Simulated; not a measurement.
**CH₆F₂Si₂: a spread of methods and bases**

Aim: run CH₆F₂Si₂ under a spread of inputs, and see what each costs and gives.

Program: an electronic-structure code, Gaussian basis. Level of theory: the settings change from run to run. These are calculated values, not measurements.

**1. The relaxed structure**

An earlier PBE0-D4 in a triple-zeta def2 set relaxation fixed the geometry.

11 atoms, charge 0, spin multiplicity 1.

Atoms are counted from 1 here; the program's logs count them from 0.

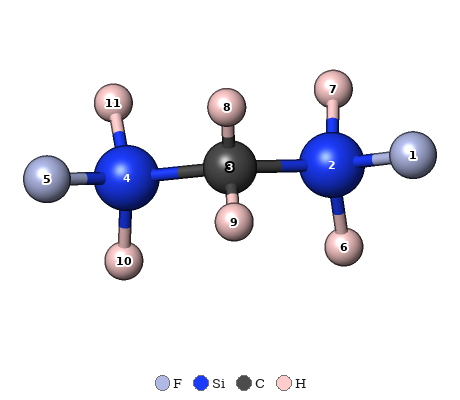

The structure; fluorine light blue, silicon blue, carbon dark grey, hydrogen pink; atoms are numbered from 1 in the order of the file.

Coordinates:

```xyz
11
CH6F2Si2
F    -2.72716   -0.97503    0.31875
Si   -1.39553   -0.60481   -0.49071
C    -0.13094    0.05568    0.69618
Si    1.50868    0.54941   -0.01939
F     2.44920    1.09234    1.15796
H    -1.76035    0.41207   -1.50680
H    -0.91693   -1.84372   -1.15078
H     0.04821   -0.70790    1.46247
H    -0.56021    0.93043    1.19906
H     1.35521    1.64473   -1.00751
H     2.19512   -0.61030   -0.63862
```

**2. SPW92/aug-pcseg-2**

Options: charge +1, multiplicity 2.

in.yaml reads:

```yaml
crystal:
  periodic: [false, false, false]
  atoms:
    - {symbol: F, position_ang: [-2.727158, -0.975035, 0.318751]}
    - {symbol: Si, position_ang: [-1.395532, -0.604808, -0.490710]}
    - {symbol: C, position_ang: [-0.130936, 0.055680, 0.696181]}
    - {symbol: Si, position_ang: [1.508677, 0.549411, -0.019395]}
    - {symbol: F, position_ang: [2.449199, 1.092342, 1.157961]}
    - {symbol: H, position_ang: [-1.760355, 0.412072, -1.506802]}
    - {symbol: H, position_ang: [-0.916930, -1.843720, -1.150783]}
    - {symbol: H, position_ang: [0.048212, -0.707901, 1.462470]}
    - {symbol: H, position_ang: [-0.560206, 0.930427, 1.199064]}
    - {symbol: H, position_ang: [1.355212, 1.644734, -1.007513]}
    - {symbol: H, position_ang: [2.195117, -0.610304, -0.638624]}
basis:
  gaussian: {orbitals: aug-pcseg-2}
total_charge: 1
magnetization: {spin_polarized: true, initial_magnetization: 1}
hamiltonian: {xc: {name: SPW92}}
output: {forces: true}
```

Run with:

```
dft run in.yaml --threads 4 --pin off --events-out ev --progress --plain --max-ram 10444MiB
```

The log of the run, shortened:

```text
Functional definition: SPW92
  name "SPW92"
  cite "Dirac, Proc. Camb. Phil. Soc. 26, 376 (1930) doi:10.1017/S0305004100016108"
  cite "Slater, Phys. Rev. 81, 385 (1951) doi:10.1103/PhysRev.81.385"
  cite "Perdew & Wang, Phys. Rev. B 45, 13244 (1992) doi:10.1103/PhysRevB.45.13244"
[...]
1632 factors; their error is unknown
[...]
mean field -22211.74046924 eV, -816.2664065860 hartree, gradient 4.5e-6 eV, S^2 0.751494; 8 other end points of the search recorded, 0 dependent functions left out
[...]
reference -22211.74053921 eV, -816.2664091573 hartree; 29, 28 occupied and 347, 348 virtual orbitals, 1632 factors
Total energy: -22211.74053921 eV, -816.2664091573 hartree
Atom 0 at    -2.727158    -0.975035     0.318751 Å, force     0.645339     0.290284    -0.375559 eV/Å
Atom 1 at    -1.395532    -0.604808    -0.490710 Å, force    -0.131056    -0.981151     1.342162 eV/Å
Atom 2 at    -0.130936     0.055680     0.696181 Å, force    -0.254179     0.686187    -0.194493 eV/Å
Atom 3 at     1.508677     0.549411    -0.019395 Å, force     0.393819    -0.776160     1.424689 eV/Å
Atom 4 at     2.449199     1.092342     1.157961 Å, force    -0.536116    -0.182001    -0.566675 eV/Å
Atom 5 at    -1.760355     0.412072    -1.506802 Å, force    -0.201437     0.617890    -0.613608 eV/Å
Atom 6 at    -0.916930    -1.843720    -1.150783 Å, force     0.000019    -0.224749    -0.467875 eV/Å
Atom 7 at     0.048212    -0.707901     1.462470 Å, force     0.058060    -0.254346     0.280903 eV/Å
Atom 8 at    -0.560206     0.930427     1.199064 Å, force    -0.140126     0.282533     0.190061 eV/Å
Atom 9 at     1.355212     1.644734    -1.007513 Å, force    -0.111971     0.653669    -0.600400 eV/Å
Atom 10 at     2.195117    -0.610304    -0.638624 Å, force     0.277649    -0.112157    -0.419206 eV/Å
Dipole moment:     0.058989     0.082817    -0.572612 e Å
```

It took 37 s on 4 threads of AMD EPYC 9B14, shared host; peak memory 2.2 GiB.

Largest force 1.670 eV/Å, ⟨S²⟩ 0.751.

**3. wPBEh/def2-TZVPP**

Set apart from the defaults: atoms shaken by 0.08 Å.

in.yaml reads:

```yaml
crystal:
  periodic: [false, false, false]
  atoms:
    - {symbol: F, position_ang: [-2.833912, -0.861153, 0.396278]}
    - {symbol: Si, position_ang: [-1.314261, -0.636685, -0.387201]}
    - {symbol: C, position_ang: [-0.087025, -0.033982, 0.725697]}
    - {symbol: Si, position_ang: [1.530727, 0.525063, -0.059341]}
    - {symbol: F, position_ang: [2.558185, 1.088245, 1.131400]}
    - {symbol: H, position_ang: [-1.696417, 0.497836, -1.401631]}
    - {symbol: H, position_ang: [-0.881386, -1.907710, -1.182444]}
    - {symbol: H, position_ang: [-0.045417, -0.853476, 1.403595]}
    - {symbol: H, position_ang: [-0.657671, 0.938854, 1.309408]}
    - {symbol: H, position_ang: [1.330961, 1.462105, -1.056077]}
    - {symbol: H, position_ang: [2.200760, -0.717929, -0.673296]}
basis:
  gaussian: {orbitals: def2-TZVPP}
hamiltonian: {xc: {name: wPBEh}}
output: {forces: true}
```

The command is unchanged.

The log of the run, shortened:

```text
Functional definition: wPBEh
  name "wPBEh"
  cite "Heyd, Scuseria & Ernzerhof, J. Chem. Phys. 118, 8207 (2003) doi:10.1063/1.1564060"
  cite "Krukau, Vydrov, Izmaylov & Scuseria, J. Chem. Phys. 125, 224106 (2006) doi:10.1063/1.2404663"
  cite "Heyd & Scuseria, J. Chem. Phys. 120, 7274 (2004) doi:10.1063/1.1668634"
  cite "Ernzerhof & Perdew, J. Chem. Phys. 109, 3313 (1998) doi:10.1063/1.476928"
  cite "Perdew, Burke & Ernzerhof, Phys. Rev. Lett. 77, 3865 (1996) doi:10.1103/PhysRevLett.77.3865"
  parent pbe
[...]
1428 factors; their error is unknown
123 factors; integrals over basis functions are off by at most 5.5e-7 eV
[...]
mean field -22318.08209764 eV, -820.1743893489 hartree, gradient 7.1e-5 eV, S^2 0.000000; 0 other end points of the search recorded, 0 dependent functions left out
[...]
Atom 1 at    -1.314261    -0.636685    -0.387201 Å, force    -4.056786     0.054179    -2.223777 eV/Å
Atom 2 at    -0.087025    -0.033982     0.725697 Å, force    -0.564160     3.732216     1.742835 eV/Å
Atom 3 at     1.530727     0.525063    -0.059341 Å, force     1.492573    -2.343939     2.847554 eV/Å
Atom 4 at     2.558185     1.088245     1.131400 Å, force    -1.259816    -0.487041    -1.503337 eV/Å
Atom 5 at    -1.696417     0.497836    -1.401631 Å, force     0.377461    -1.025587     0.630759 eV/Å
Atom 6 at    -0.881386    -1.907710    -1.182444 Å, force    -0.462639     0.832814     0.848764 eV/Å
Atom 7 at    -0.045417    -0.853476     1.403595 Å, force     0.733722    -0.496618     1.158789 eV/Å
Atom 8 at    -0.657671     0.938854     1.309408 Å, force     1.684055    -2.701756    -1.512673 eV/Å
Atom 9 at     1.330961     1.462105    -1.056077 Å, force    -0.298426     1.665286    -1.318135 eV/Å
Atom 10 at     2.200760    -0.717929    -0.673296 Å, force    -0.319918     0.779081     0.384529 eV/Å
Dipole moment:     0.195189    -0.004069    -0.142941 e Å
```

Run time: 3.4 s. Hardware: 4 threads of AMD EPYC 9B14, shared host; peak memory 0.82 GiB.

Largest force 4.627 eV/Å, dipole 1.16 D.

**4. wPBEh/x2c-TZVPPall**

This run has charge +1, multiplicity 2, a grid of angular degree 47.

in.yaml reads:

```yaml
crystal:
  periodic: [false, false, false]
  atoms:
    - {symbol: F, position_ang: [-2.727158, -0.975035, 0.318751]}
    - {symbol: Si, position_ang: [-1.395532, -0.604808, -0.490710]}
    - {symbol: C, position_ang: [-0.130936, 0.055680, 0.696181]}
    - {symbol: Si, position_ang: [1.508677, 0.549411, -0.019395]}
    - {symbol: F, position_ang: [2.449199, 1.092342, 1.157961]}
    - {symbol: H, position_ang: [-1.760355, 0.412072, -1.506802]}
    - {symbol: H, position_ang: [-0.916930, -1.843720, -1.150783]}
    - {symbol: H, position_ang: [0.048212, -0.707901, 1.462470]}
    - {symbol: H, position_ang: [-0.560206, 0.930427, 1.199064]}
    - {symbol: H, position_ang: [1.355212, 1.644734, -1.007513]}
    - {symbol: H, position_ang: [2.195117, -0.610304, -0.638624]}
basis:
  gaussian: {orbitals: x2c-TZVPPall, final_grid: {core_spheres: 20, valence_spheres: 16, degree: 47}}
total_charge: 1
magnetization: {spin_polarized: true, initial_magnetization: 1}
hamiltonian: {xc: {name: wPBEh}}
```

The command is unchanged.

The log of the run, shortened:

```text
Functional definition: wPBEh
  name "wPBEh"
  cite "Heyd, Scuseria & Ernzerhof, J. Chem. Phys. 118, 8207 (2003) doi:10.1063/1.1564060"
  cite "Krukau, Vydrov, Izmaylov & Scuseria, J. Chem. Phys. 125, 224106 (2006) doi:10.1063/1.2404663"
  cite "Heyd & Scuseria, J. Chem. Phys. 120, 7274 (2004) doi:10.1063/1.1668634"
  cite "Ernzerhof & Perdew, J. Chem. Phys. 109, 3313 (1998) doi:10.1063/1.476928"
  cite "Perdew, Burke & Ernzerhof, Phys. Rev. Lett. 77, 3865 (1996) doi:10.1103/PhysRevLett.77.3865"
  parent pbe
[...]
1450 factors; their error is unknown
122 factors; integrals over basis functions are off by at most 5.1e-7 eV
[...]
mean field -22346.22020514 eV, -821.2084457269 hartree, gradient 9.8e-6 eV, S^2 0.755721; 8 other end points of the search recorded, 0 dependent functions left out
reference -22346.22024801 eV, -821.2084473024 hartree; 29, 28 occupied and 232, 233 virtual orbitals, 1450 factors
Total energy: -22346.22024801 eV, -821.2084473024 hartree
Relativity: scalar
```

It took 18 s on 4 threads of AMD EPYC 9B14, shared host; peak memory 1.1 GiB.

⟨S²⟩ 0.756.

**5. SPW92/6-31++G****

Options: charge +1, multiplicity 2, atoms shaken by 0.03 Å.

in.yaml reads:

```yaml
crystal:
  periodic: [false, false, false]
  atoms:
    - {symbol: F, position_ang: [-2.719335, -1.007234, 0.346472]}
    - {symbol: Si, position_ang: [-1.359267, -0.634964, -0.468757]}
    - {symbol: C, position_ang: [-0.129457, 0.025879, 0.665210]}
    - {symbol: Si, position_ang: [1.522179, 0.526199, -0.011462]}
    - {symbol: F, position_ang: [2.473142, 1.096088, 1.223450]}
    - {symbol: H, position_ang: [-1.756433, 0.412363, -1.505765]}
    - {symbol: H, position_ang: [-0.912191, -1.816429, -1.097960]}
    - {symbol: H, position_ang: [0.053756, -0.717420, 1.498026]}
    - {symbol: H, position_ang: [-0.553247, 0.885663, 1.144444]}
    - {symbol: H, position_ang: [1.337615, 1.635933, -0.989520]}
    - {symbol: H, position_ang: [2.156514, -0.625544, -0.632730]}
basis:
  gaussian: {orbitals: "6-31++G**"}
total_charge: 1
magnetization: {spin_polarized: true, initial_magnetization: 1}
hamiltonian: {xc: {name: SPW92}}
```

Launched as before.

The log of the run:

```text
Functional definition: SPW92
  name "SPW92"
  cite "Dirac, Proc. Camb. Phil. Soc. 26, 376 (1930) doi:10.1017/S0305004100016108"
  cite "Slater, Phys. Rev. 81, 385 (1951) doi:10.1103/PhysRev.81.385"
  cite "Perdew & Wang, Phys. Rev. B 45, 13244 (1992) doi:10.1103/PhysRevB.45.13244"
  exchange = slater_x
  correlation = pw_c
1340 factors; their error is unknown
mean field evaluation 1: about -22183.7520 eV, gradient 7.6e1 eV
mean field evaluation 2: about -22085.6828 eV, gradient 1.7e2 eV
mean field evaluation 4: about -22202.9979 eV, gradient 2.9e1 eV
mean field evaluation 8: about -22205.0238 eV, gradient 1.0e1 eV
mean field evaluation 16: about -22206.6553 eV, gradient 3.6e-1 eV
mean field evaluation 32: about -22205.4664 eV, gradient 8.8e0 eV
mean field evaluation 64: about -22206.5852 eV, gradient 1.6e-2 eV
mean field -22206.60990113 eV, -816.0778616856 hartree, gradient 4.4e-6 eV, S^2 0.751482; 8 other end points of the search recorded, 0 dependent functions left out
reference -22206.60998706 eV, -816.0778648436 hartree; 29, 28 occupied and 110, 111 virtual orbitals, 1340 factors
Total energy: -22206.60998706 eV, -816.0778648436 hartree
```

Run time: 4.4 s. Hardware: 4 threads of AMD EPYC 9B14, shared host.

⟨S²⟩ 0.751.

**6. B2PLYP/aug-cc-pVTZ**

This run has charge -1, multiplicity 2, coordinates scaled by 1.12, high accuracy.

in.yaml reads:

```yaml
crystal:
  periodic: [false, false, false]
  atoms:
    - {symbol: F, position_ang: [-3.054417, -1.092039, 0.357002]}
    - {symbol: Si, position_ang: [-1.562996, -0.677385, -0.549596]}
    - {symbol: C, position_ang: [-0.146648, 0.062361, 0.779723]}
    - {symbol: Si, position_ang: [1.689718, 0.615340, -0.021723]}
    - {symbol: F, position_ang: [2.743103, 1.223423, 1.296917]}
    - {symbol: H, position_ang: [-1.971597, 0.461521, -1.687619]}
    - {symbol: H, position_ang: [-1.026961, -2.064966, -1.288877]}
    - {symbol: H, position_ang: [0.053998, -0.792849, 1.637966]}
    - {symbol: H, position_ang: [-0.627430, 1.042078, 1.342951]}
    - {symbol: H, position_ang: [1.517837, 1.842102, -1.128414]}
    - {symbol: H, position_ang: [2.458531, -0.683540, -0.715258]}
basis:
  gaussian: {orbitals: aug-cc-pVTZ}
total_charge: -1
magnetization: {spin_polarized: true, initial_magnetization: 1}
hamiltonian: {xc: {name: B2PLYP}}
accuracy: high
```

Same command.

The log of the run, shortened:

```text
Functional definition: B2PLYP
  name "B2PLYP"
  cite "Grimme, J. Chem. Phys. 124, 034108 (2006) doi:10.1063/1.2148954"
  cite "Becke, Phys. Rev. A 38, 3098 (1988) doi:10.1103/PhysRevA.38.3098"
  cite "Lee, Yang & Parr, Phys. Rev. B 37, 785 (1988) doi:10.1103/PhysRevB.37.785"
[...]
5917 factors; integrals over basis functions are off by at most 3.8e-9 eV
[...]
mean field -22308.83987012 eV, -819.8347437520 hartree, gradient 6.8e-8 eV, S^2 0.752298; 9 other end points of the search recorded, 0 dependent functions left out
13 core orbitals not correlated: weight in the atoms' cores, before any rotation towards them, 1.000 or more for the frozen orbitals, at most 0.000 for the correlated occupied ones
reference -22308.83989640 eV, -819.8347447180 hartree; 17, 16 occupied and 346, 347 virtual orbitals, 5917 factors
second order -32.87998281 eV of doubles, -0.00000000 eV of singles
Total energy: -22317.71749176 eV, -820.1609903300 hartree
```

It took 2.7 min on 4 threads of AMD EPYC 9B14, shared host; peak memory 5.7 GiB.

⟨S²⟩ 0.752.

**7. BLYP/def2-SVPD**

Options: atoms shaken by 0.03 Å, a point charge of 2.00 e beside it.

in.yaml reads:

```yaml
crystal:
  periodic: [false, false, false]
  atoms:
    - {symbol: F, position_ang: [-2.741956, -1.027369, 0.305337]}
    - {symbol: Si, position_ang: [-1.409682, -0.540668, -0.524641]}
    - {symbol: C, position_ang: [-0.156295, 0.070207, 0.714911]}
    - {symbol: Si, position_ang: [1.505559, 0.592211, -0.038779]}
    - {symbol: F, position_ang: [2.472165, 1.075568, 1.144831]}
    - {symbol: H, position_ang: [-1.782360, 0.389756, -1.488808]}
    - {symbol: H, position_ang: [-0.881355, -1.853746, -1.153398]}
    - {symbol: H, position_ang: [0.048930, -0.743449, 1.475914]}
    - {symbol: H, position_ang: [-0.580900, 0.973318, 1.208225]}
    - {symbol: H, position_ang: [1.350667, 1.643895, -0.968200]}
    - {symbol: H, position_ang: [2.136359, -0.602829, -0.647899]}
basis:
  gaussian: {orbitals: def2-SVPD, point_charges: [{charge: 2.00, position_ang: [5.686, 0.585, 0.804]}]}
hamiltonian: {xc: {name: BLYP}}
output: {forces: true}
```

Launched as before.

The log of the run, shortened:

```text
Functional definition: BLYP
  name "BLYP"
  cite "Becke, Phys. Rev. A 38, 3098 (1988) doi:10.1103/PhysRevA.38.3098"
  cite "Lee, Yang & Parr, Phys. Rev. B 37, 785 (1988) doi:10.1103/PhysRevB.37.785"
[...]
1379 factors; their error is unknown
[...]
mean field -22316.82621038 eV, -820.1282363434 hartree, gradient 5.9e-5 eV, S^2 0.000000; 2 other end points of the search recorded, 0 dependent functions left out
[...]
reference -22316.82665271 eV, -820.1282525987 hartree; 29, 29 occupied and 133, 133 virtual orbitals, 1379 factors
Total energy: -22316.82665271 eV, -820.1282525987 hartree
Atom 0 at    -2.741956    -1.027369     0.305337 Å, force    -0.201564     0.167438     0.224802 eV/Å
Atom 1 at    -1.409682    -0.540668    -0.524641 Å, force     0.149758    -3.100551     0.521762 eV/Å
Atom 2 at    -0.156295     0.070207     0.714911 Å, force     1.369157     0.318433     0.472404 eV/Å
Atom 3 at     1.505559     0.592211    -0.038779 Å, force    -3.710139    -2.349845    -0.959193 eV/Å
Atom 4 at     2.472165     1.075568     1.144831 Å, force     3.447960     0.891791     2.195323 eV/Å
Atom 5 at    -1.782360     0.389756    -1.488808 Å, force    -0.469676     1.608834    -1.397615 eV/Å
Atom 6 at    -0.881355    -1.853746    -1.153398 Å, force    -0.093239     0.794553     0.213373 eV/Å
Atom 7 at     0.048930    -0.743449     1.475914 Å, force    -0.305604     0.534580    -0.399817 eV/Å
Atom 8 at    -0.580900     0.973318     1.208225 Å, force    -0.002387    -0.133532     0.154807 eV/Å
Atom 9 at     1.350667     1.643895    -0.968200 Å, force     0.179325     1.304654    -1.026794 eV/Å
Atom 10 at     2.136359    -0.602829    -0.647899 Å, force     0.683961    -0.168409    -0.128024 eV/Å
Dipole moment:    -0.873506     0.027159    -0.364559 e Å
```

Wall time 1.9 s (4 threads of AMD EPYC 9B14, shared host).

Largest force 4.495 eV/Å, dipole 4.55 D.

**8. r2SCANh/cc-pVTZ**

Options: multiplicity 3, atoms shaken by 0.03 Å, a point charge of 0.50 e beside it, relativity set to scalar.

in.yaml reads:

```yaml
crystal:
  periodic: [false, false, false]
  atoms:
    - {symbol: F, position_ang: [-2.767467, -0.957016, 0.277841]}
    - {symbol: Si, position_ang: [-1.396113, -0.595562, -0.533598]}
    - {symbol: C, position_ang: [-0.067622, 0.045751, 0.671695]}
    - {symbol: Si, position_ang: [1.515471, 0.537758, -0.016401]}
    - {symbol: F, position_ang: [2.426383, 1.088419, 1.111538]}
    - {symbol: H, position_ang: [-1.760108, 0.374513, -1.461879]}
    - {symbol: H, position_ang: [-0.984654, -1.814035, -1.179143]}
    - {symbol: H, position_ang: [0.042904, -0.708412, 1.447671]}
    - {symbol: H, position_ang: [-0.565676, 0.972137, 1.217839]}
    - {symbol: H, position_ang: [1.343505, 1.616508, -0.996155]}
    - {symbol: H, position_ang: [2.109909, -0.599440, -0.607647]}
basis:
  gaussian: {orbitals: cc-pVTZ, point_charges: [{charge: 0.50, position_ang: [5.598, -0.265, 0.829]}]}
magnetization: {spin_polarized: true, initial_magnetization: 2}
hamiltonian: {xc: {name: r2SCANh}, pseudopotentials: {relativity: scalar}}
output: {forces: true}
```

The command is unchanged.

The log of the run, shortened:

```text
Functional definition: r2SCANh
  name "r2SCANh"
  cite "Bursch, Neugebauer, Ehlert & Grimme, J. Chem. Phys. 156, 134105 (2022) doi:10.1063/5.0086040"
  cite "Furness, Kaplan, Ning, Perdew & Sun, J. Phys. Chem. Lett. 11, 8208 (2020) doi:10.1021/acs.jpclett.0c02405"
  cite "Furness, Kaplan, Ning, Perdew & Sun, J. Phys. Chem. Lett. 11, 9248 (2020) doi:10.1021/acs.jpclett.0c03077"
  parent r2scan
[...]
1366 factors; their error is unknown
[...]
mean field -22352.93461803 eV, -821.4551958492 hartree, gradient 3.2e-5 eV, S^2 2.006655; 8 other end points of the search recorded, 0 dependent functions left out
[...]
reference -22352.93463354 eV, -821.4551964194 hartree; 30, 28 occupied and 212, 214 virtual orbitals, 1366 factors
Total energy: -22352.93463354 eV, -821.4551964194 hartree
Relativity: scalar
Atom 0 at    -2.767467    -0.957016     0.277841 Å, force     0.127564     0.052209     0.390655 eV/Å
Atom 1 at    -1.396113    -0.595562    -0.533598 Å, force    -0.152244    -0.914795    -1.258953 eV/Å
Atom 2 at    -0.067622     0.045751     0.671695 Å, force    -2.440040     1.798997     4.423796 eV/Å
Atom 3 at     1.515471     0.537758    -0.016401 Å, force    -0.325931     0.087106    -4.896488 eV/Å
Atom 4 at     2.426383     1.088419     1.111538 Å, force     1.526854     0.913282     2.513243 eV/Å
Atom 5 at    -1.760108     0.374513    -1.461879 Å, force    -0.421412     1.809068    -0.841341 eV/Å
Atom 6 at    -0.984654    -1.814035    -1.179143 Å, force     0.585541    -0.984534     0.213253 eV/Å
Atom 7 at     0.042904    -0.708412     1.447671 Å, force    -0.128196    -0.071470     0.389030 eV/Å
Atom 8 at    -0.565676     0.972137     1.217839 Å, force     0.655203    -1.838909    -0.762425 eV/Å
Atom 9 at     1.343505     1.616508    -0.996155 Å, force    -0.129858     0.383046     0.110932 eV/Å
Atom 10 at     2.109909    -0.599440    -0.607647 Å, force     0.765076    -1.264649    -0.282357 eV/Å
Dipole moment:    -0.330827    -0.019711     0.220077 e Å
```

Run time: 18 s. Hardware: 4 threads of AMD EPYC 9B14, shared host; peak memory 1 GiB.

Largest force 5.363 eV/Å, dipole 1.91 D, ⟨S²⟩ 2.007.

(Continued in part 2 of 2.)
